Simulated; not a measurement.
# YbB2 (P6/mmm): vibrational entropy S against temperature, fitted and tested on a withheld row

System: YbB2 (P6/mmm), 1 Yb and 2 B in the cell. Cell as run: a = 3.197, b = 3.197, c = 3.788 Å, angles 90.0, 90.0, 120.0°, 3 atoms. From the study “Lattice dynamics of YbB2 (P6/mmm)”.

Method: DFT PBEsol, scalar-relativistic, plane waves, PAW. Settings shared by all rows: cutoff 420 eV, 15×15×12 k-mesh, 3×3×4 q-mesh, Methfessel-Paxton occupations, smearing width 0.2 eV. The program's warnings: phonon interpolation lacks quadrupole term. The phonon runs are without spin polarisation, although Yb often carries a moment. The 4f shell is treated without a U, so valence and screening may be off. Spin-orbit coupling is left out, which can matter for the heavy elements here. These are harmonic frequencies at zero temperature: anharmonic shifts, linewidths and thermal expansion are left out.

Harmonic thermodynamic functions per atom, from the density of states. Interpolated from a 3×3×4 q mesh.

The table, with one value held back:

```csv
temperature (K),vibrational entropy S (J/mol-atom/K)
0,0.00
50,1.40
100,5.11
200,12.23
300,18.77
400,24.39
500,?
600,33.26
700,36.83
800,39.97
900,42.78
1000,45.32
```

Fit the rows given and predict the vibrational entropy S at temperature = 500 K.

**Law.** At high temperature the harmonic entropy is S = 3R [ln(T/θ₀) + 1] + b/T², with kθ₀ the geometric mean of ħω, so S − 3R ln T is a straight line in 1/T² (3R = 24.943 J/(mol K), T in K). Only rows from 300 K up are used. In symbols, S − 3R ln T = c0 + c1 (10⁴/T²), with vibrational entropy S in J/mol-atom/K.

**Fit.** Least squares on 7 rows: the means are 0.0371096 for 10⁴/T² and -126.012 for S − 3R ln T; the sums about the means are Sxx = 0.00829651 and Sxy = 0.286523. So c1 = Sxy/Sxx = 34.5354 and c0 = -126.012 − c1 × 0.0371096 = -127.293.

```csv
temperature (K),10⁴/T²,S − 3R ln T,computed,fit,computed − fit
300,0.11111,-123.5017,18.77,18.816,-0.046
400,0.0625,-125.0575,24.39,24.313,0.077
600,0.027778,-126.3012,33.26,33.227,0.033
700,0.020408,-126.5762,36.83,36.818,0.012
800,0.015625,-126.7669,39.97,39.984,-0.014
900,0.012346,-126.8949,42.78,42.808,-0.028
1000,0.01,-126.9829,45.32,45.355,-0.035
```

The intercept is 3R (1 − ln θ₀), so θ₀ = exp(1 − c0/3R) = 447 K, or 311 cm⁻¹.

**Prediction.** At temperature = 500 K, 10⁴/T² = 0.04, the fit gives S − 3R ln T = -125.9116, so the law predicts 29.102 J/mol-atom/K. The computed value is 29.16 J/mol-atom/K, 0.058 above the prediction (0.2 % of it). The row lies between fitted rows, so this is an interpolation.

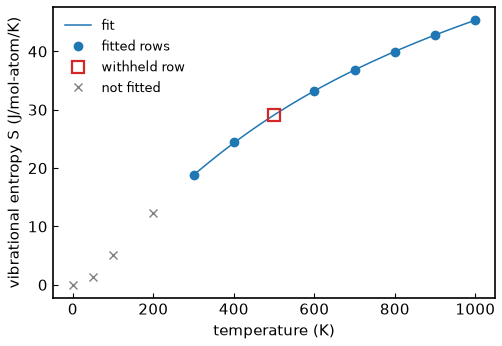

The rows, the fitted law and the withheld row.

Cost of the run (DFPT phonons, PBEsol, YbB2, 3 atoms, k-mesh 15×15×12, cutoff 420 eV, q-mesh 3×3×4): 3.3 min of wall time on 8 threads of Intel Xeon Platinum 8488C (Sapphire Rapids), shared host.

[Logs are printed without paths, hosts, clocks, repeated set-up lines and the standing remarks that a program may print on its own settings, such as how far it seeks lower states.]

[Hosts, paths, dates, database ids (printed as entryN), source tags and the programs' standing remarks are cut or masked in the printed files.]
